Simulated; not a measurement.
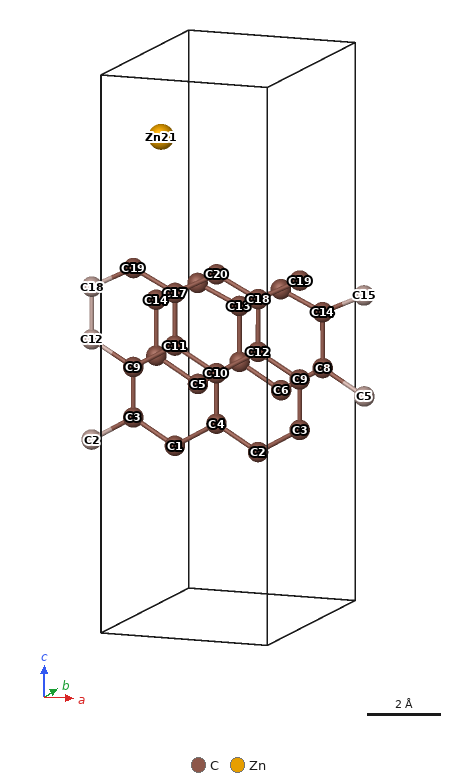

The structure (ball-and-stick view of the cell of the calculation, with the vacuum cut short, seen slightly off an axis; neighbours outside the cell are drawn fainter; atoms are numbered from 1 in the order of the input). An atom can appear more than once, as a periodic image.

# Single-point calculation, with input and output: ZnC₂₀ (part 1 of 2)

ZnC₂₀ (slab, 21 atoms in the cell), computed with DFT LDA, scalar-relativistic, plane waves, PAW, PAW set soft_1, no spin polarisation.

The structure derives from a Materials Project entry. Figures and captions count atoms from 1; the log counts them from 0 in places.

Input:
```yaml
crystal:
  lattice:
    - [4.8886233871, 0.0, 0.0]
    - [0.0, 6.7320042669, 0.0]
    - [0.0, 0.0, 21.8839971109]
  atoms:
    - { symbol: C, position: [0.3122616933, 0.2500214336, 0.1827819653] }
    - { symbol: C, position: [0.8122616933, 0.2500214336, 0.1827819653] }
    - { symbol: C, position: [0.0622458232, 0.2500214336, 0.2150401427] }
    - { symbol: C, position: [0.5622458232, 0.2500214336, 0.2150401427] }
    - { symbol: C, position: [0.1871631966, 0.7499785664, 0.2311595931] }
    - { symbol: C, position: [0.6871631966, 0.7499785664, 0.2311595931] }
    - { symbol: C, position: [0.4371473264, 0.7499785664, 0.2634177704] }
    - { symbol: C, position: [0.9371473264, 0.7499785664, 0.2634177704] }
    - { symbol: C, position: [0.0620646998, 0.2500214336, 0.2795372209] }
    - { symbol: C, position: [0.5620646998, 0.2500214336, 0.2795372209] }
    - { symbol: C, position: [0.3120866039, 0.2502324405, 0.3109148215] }
    - { symbol: C, position: [0.8120866039, 0.2502324405, 0.3109148215] }
    - { symbol: C, position: [0.4365978075, 0.7493867682, 0.3348647304] }
    - { symbol: C, position: [0.9365978075, 0.7493867682, 0.3348647304] }
    - { symbol: C, position: [0.185841316, 0.7489256033, 0.3603142387] }
    - { symbol: C, position: [0.685841316, 0.7489256033, 0.3603142387] }
    - { symbol: C, position: [0.3122991399, 0.2511940329, 0.3782092305] }
    - { symbol: C, position: [0.8122991399, 0.2511940329, 0.3782092305] }
    - { symbol: C, position: [0.0624121594, 0.2518203843, 0.4059586129] }
    - { symbol: C, position: [0.5624121594, 0.2518203843, 0.4059586129] }
    - { symbol: Zn, position: [0.229078826, 0.2518203843, 0.5764027955] }
basis:
  ecutwfc: 420
kpoints:
  mp_grid: { grid: [6, 4, 1] }
hamiltonian:
  xc: lda
  pseudopotentials: { kind: paw, paw: { folder: soft_1 } }
scf:
  occupations: { method: gaussian, width: 0.1 }
output:
  forces: true
  eigenvalues: true
  write_density: true
  write_potential: true
  elf: true
  volumetric_format: npy
efield:
  axis: 3
  dipole_correction: true
  ramp_width: 0.04
```

Run on 1 thread of Arm Neoverse V2, 24 GiB of memory available, shared host.

Launch command:
```bash
dft run input.yaml --threads 1 --pin off --max-ram 3072MiB --backend cpu --events-out ev --progress --plain --runs-dir out
```

Output:
```
Warning: [file] the record states the generating functional pbe (its physics header spells it `PBE`), which answers neither for hamiltonian.xc's functional nor for the lda family's — results may be inconsistent (PPs are generated against a specific XC)
Warning: [file] the record states the generating functional pbe (its physics header spells it `PBE`), which answers neither for hamiltonian.xc's functional nor for the lda family's — results may be inconsistent (PPs are generated against a specific XC)
Engine: dft, aarch64-unknown-linux-gnu
Pseudopotentials: kind: paw
Pseudopotential: C, paw, valence charge 4, recommended cutoff 420 eV (normal), [file]
Pseudopotential: Zn, paw, valence charge 12, recommended cutoff 420 eV (normal), [file]
Functional definition: SPW92
  exchange = slater_x
  correlation = pw_c
Crystal: 21 atoms, lattice volume = 720.207 Å³
Basis set: ecut = 420 eV, 14039 PW (Γ)
Bands: 67, of which v1, the nominal top of the filled ones, is band 46 counted from 1 (45 counted from 0)
Symmetry: 1 space group operations
Space group: P1 (ITA 1), of the structure as read, at distance tolerance 9.0e-5 Å
k-points: 14 of 24 (time reversal used)
Non-local potential: C, projectors of the file, l = 0: 2, l = 1: 2, l = 2: 1
Non-local potential: Zn, projectors of the file, l = 0: 2, l = 1: 2, l = 2: 3, l = 3: 1
PAW form: soft (Blöchl's): semilocal exchange-correlation on the pseudo side does not see the compensation charge
PAW frozen core: C, regenerated for the run's functional, and the local potential with it (the file was generated under x = pbe(κ = 0.804, μ = 0.2195149727645171), c = pbe(β = 0.06672455060314922))
PAW frozen core: Zn, regenerated for the run's functional, and the local potential with it (the file was generated under x = pbe(κ = 0.804, μ = 0.2195149727645171), c = pbe(β = 0.06672455060314922))
PAW one-centre angular grid: C, 110 points (default); XC on 64 Gauss nodes
PAW one-centre angular grid: Zn, 590 points (default); XC on 64 Gauss nodes
Initial wavefunctions: pseudopotential atomic-orbital guess
Functional: x = slater, c = lda
SCF iter   1: F=—  HF=-8093.475452 eV  |F-HF|=—  |Δ(HF+E_count)|=         —  Δρ=6.83e-2  dr2=6.98e1  ethr=3.10e-3  p=-0.000 e·Å  D=-1.20e-7 V/Å  ΔV_dip=0.00 eV  dr2_dipole=2.19e1  V_vac-E_F(+/−)=8.67/8.67 eV  ⟨swp⟩=10.1  Hψ=5326  notcnv=0  defer=79
efield: sawtooth ramp at fractional position 0.8596 (placed from the atoms, in the widest stretch of the axis that holds none; the zero of the levels goes with the place), width 0.0400; the density the first Hamiltonian is built on has a dipole p = -0.000 e·Å; the dipole correction subtracts the counter field D = -1.20e-7 V/Å, which shifts the + side's vacuum level by +0.00 eV against the − side's; the planar-averaged density in the ramp window peaks in size at 1.3e-6 e/Å³
preconditioner: auto → LDOS  [metal: Δε(μ)=0.056 eV  Ē_g=12.869 eV  σ=0.100 eV  W_gap=0.29  n_scr=90 (ndim 8)  ℏωp=13.3 eV  f_vac=0.592  D(μ)=11.93/eV (n_scr^D=72)  β→1.0]
SCF iter   2: F=—  HF=-8266.246699 eV  |F-HF|=—  |Δ(HF+E_count)|=    1.73e2  Δρ=1.42e-1  dr2=6.58e3  ethr=3.10e-3  p=3.826 e·Å  D=9.61e-1 V/Å  ΔV_dip=-21.04 eV  dr2_dipole=7.49e3  V_vac-E_F(+/−)=-7.91/13.13 eV  ⟨swp⟩=30.6  Hψ=23815  notcnv=0  defer=181  recentre
SCF iter   3: F=—  HF=-8088.763178 eV  |F-HF|=—  |Δ(HF+E_count)|=    1.77e2  Δρ=5.72e-2  dr2=5.65e1  ethr=3.10e-3  p=0.056 e·Å  D=1.40e-2 V/Å  ΔV_dip=-0.31 eV  dr2_dipole=1.66e1  V_vac-E_F(+/−)=8.22/8.52 eV  ⟨swp⟩=13.1  Hψ=10087  notcnv=0  defer=165
SCF iter   4: F=—  HF=-8083.435339 eV  |F-HF|=—  |Δ(HF+E_count)|=    5.33e0  Δρ=4.42e-2  dr2=1.89e1  ethr=3.10e-3  p=-0.085 e·Å  D=-2.14e-2 V/Å  ΔV_dip=0.47 eV  dr2_dipole=1.78e0  V_vac-E_F(+/−)=8.82/8.38 eV  ⟨swp⟩=3.6  Hψ=1593  notcnv=0  defer=169
SCF iter   5: F=—  HF=-8079.041354 eV  |F-HF|=—  |Δ(HF+E_count)|=    4.39e0  Δρ=2.83e-2  dr2=1.97e1  ethr=3.10e-3  p=0.182 e·Å  D=4.58e-2 V/Å  ΔV_dip=-1.00 eV  dr2_dipole=4.16e0  V_vac-E_F(+/−)=6.79/7.81 eV  ⟨swp⟩=7.1  Hψ=2891  notcnv=0  defer=161
SCF iter   6: F=—  HF=-8078.423666 eV  |F-HF|=—  |Δ(HF+E_count)|=   6.18e-1  Δρ=1.39e-2  dr2=3.89e0  ethr=3.10e-3  p=0.741 e·Å  D=1.86e-1 V/Å  ΔV_dip=-4.08 eV  dr2_dipole=2.81e-1  V_vac-E_F(+/−)=3.19/7.25 eV  ⟨swp⟩=4.5  Hψ=2006  notcnv=0  defer=153
SCF iter   7: F=—  HF=-8078.091828 eV  |F-HF|=—  |Δ(HF+E_count)|=   3.32e-1  Δρ=9.36e-3  dr2=2.84e0  ethr=3.10e-3  p=0.691 e·Å  D=1.74e-1 V/Å  ΔV_dip=-3.80 eV  dr2_dipole=2.59e-1  V_vac-E_F(+/−)=3.38/7.16 eV  ⟨swp⟩=2.6  Hψ=1509  notcnv=0  defer=152
SCF iter   8: F=—  HF=-8077.995735 eV  |F-HF|=—  |Δ(HF+E_count)|=   9.61e-2  Δρ=6.60e-3  dr2=1.13e0  ethr=3.08e-3  p=0.562 e·Å  D=1.41e-1 V/Å  ΔV_dip=-3.09 eV  dr2_dipole=6.85e-2  V_vac-E_F(+/−)=4.06/7.14 eV  ⟨swp⟩=2.0  Hψ=1114  notcnv=0  defer=154
SCF iter   9: F=—  HF=-8077.915139 eV  |F-HF|=—  |Δ(HF+E_count)|=   8.06e-2  Δρ=2.85e-3  dr2=1.77e-1  ethr=1.23e-3  p=0.368 e·Å  D=9.26e-2 V/Å  ΔV_dip=-2.03 eV  dr2_dipole=2.22e-2  V_vac-E_F(+/−)=5.08/7.11 eV  ⟨swp⟩=3.4  Hψ=1374  notcnv=0  defer=161
SCF iter  10: F=—  HF=-8077.909571 eV  |F-HF|=—  |Δ(HF+E_count)|=   5.57e-3  Δρ=1.28e-3  dr2=7.24e-2  ethr=1.93e-4  p=0.285 e·Å  D=7.17e-2 V/Å  ΔV_dip=-1.57 eV  dr2_dipole=1.37e-2  V_vac-E_F(+/−)=5.47/7.04 eV  ⟨swp⟩=2.4  Hψ=1353  notcnv=0  defer=163
SCF iter  11: F=—  HF=-8077.900675 eV  |F-HF|=—  |Δ(HF+E_count)|=   8.90e-3  Δρ=9.48e-4  dr2=1.80e-2  ethr=7.87e-5  p=0.299 e·Å  D=7.50e-2 V/Å  ΔV_dip=-1.64 eV  dr2_dipole=9.12e-4  V_vac-E_F(+/−)=5.35/6.99 eV  ⟨swp⟩=1.4  Hψ=778  notcnv=0  defer=163
SCF iter  12: F=—  HF=-8077.899713 eV  |F-HF|=—  |Δ(HF+E_count)|=   9.62e-4  Δρ=6.12e-4  dr2=7.93e-3  ethr=1.96e-5  p=0.308 e·Å  D=7.74e-2 V/Å  ΔV_dip=-1.69 eV  dr2_dipole=8.10e-4  V_vac-E_F(+/−)=5.29/6.98 eV  ⟨swp⟩=1.7  Hψ=1143  notcnv=0  defer=162
SCF iter  13: F=—  HF=-8077.899167 eV  |F-HF|=—  |Δ(HF+E_count)|=   5.47e-4  Δρ=2.93e-4  dr2=1.83e-3  ethr=8.62e-6  p=0.308 e·Å  D=7.73e-2 V/Å  ΔV_dip=-1.69 eV  dr2_dipole=1.74e-4  V_vac-E_F(+/−)=5.27/6.96 eV  ⟨swp⟩=2.0  Hψ=1197  notcnv=0  defer=161
SCF iter  14: F=—  HF=-8077.899069 eV  |F-HF|=—  |Δ(HF+E_count)|=   9.74e-5  Δρ=6.93e-5  dr2=4.79e-5  ethr=1.99e-6  p=0.306 e·Å  D=7.68e-2 V/Å  ΔV_dip=-1.68 eV  dr2_dipole=5.91e-12  V_vac-E_F(+/−)=5.27/6.96 eV  ⟨swp⟩=1.9  Hψ=986  notcnv=0  defer=161
SCF iter  15: F=—  HF=-8077.899055 eV  |F-HF|=—  |Δ(HF+E_count)|=   1.43e-5  Δρ=3.74e-5  dr2=2.71e-5  ethr=5.21e-8  p=0.306 e·Å  D=7.68e-2 V/Å  ΔV_dip=-1.68 eV  dr2_dipole=3.47e-6  V_vac-E_F(+/−)=5.27/6.96 eV  ⟨swp⟩=2.2  Hψ=1362  notcnv=0  defer=161
SCF iter  16: F=—  HF=-8077.899057 eV  |F-HF|=—  |Δ(HF+E_count)|=   1.80e-6  Δρ=2.75e-5  dr2=1.56e-5  ethr=2.95e-8  p=0.306 e·Å  D=7.69e-2 V/Å  ΔV_dip=-1.68 eV  dr2_dipole=2.54e-6  V_vac-E_F(+/−)=5.27/6.96 eV  ⟨swp⟩=2.1  Hψ=948  notcnv=0  defer=160
SCF iter  17: F=—  HF=-8077.899056 eV  |F-HF|=—  |Δ(HF+E_count)|=   2.47e-7  Δρ=7.60e-6  dr2=9.14e-7  ethr=1.70e-8  p=0.306 e·Å  D=7.70e-2 V/Å  ΔV_dip=-1.68 eV  dr2_dipole=9.06e-8  V_vac-E_F(+/−)=5.27/6.96 eV  ⟨swp⟩=1.0  Hψ=775  notcnv=0  defer=160
SCF iter  18: F=-8077.899056 eV  HF=-8077.899056 eV  |F-HF|=2.69e-9  |Δ(HF+E_count)|=   3.77e-8  Δρ=3.01e-6  dr2=7.65e-8  ethr=1.09e-10  p=0.306 e·Å  D=7.70e-2 V/Å  ΔV_dip=-1.68 eV  dr2_dipole=1.04e-9  V_vac-E_F(+/−)=5.27/6.96 eV  ⟨swp⟩=32.5  Hψ=11794  notcnv=0
SCF 1 converged in 18 iterations: F = -8077.899056 eV  dr2 = 7.65e-8
  greatest PAW one-centre occupation: 0.987 electrons in one spin orbital (limit 2), on the Zn atom at site 20 (counted from 0), in its partial waves of l = 2
```

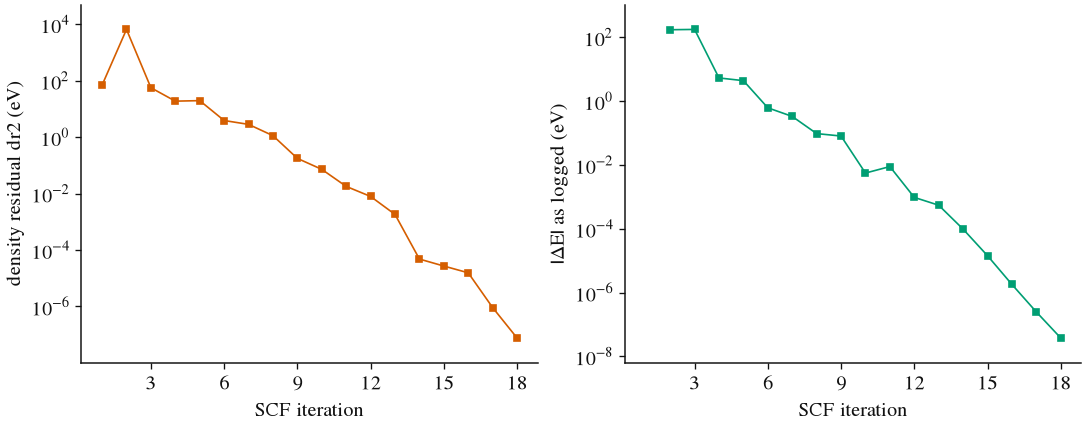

Convergence of the self-consistent field: density residual dr2 and size of the energy change against the SCF iteration. The residual comes down, with one marked jump up, by a factor of about 90, at step 2.

Timing: the LDA single point behind this (21 atoms in its input) took 3.4 min (wall time) on one thread of Arm Neoverse V2. The machine was shared with other jobs. The program was a development build.
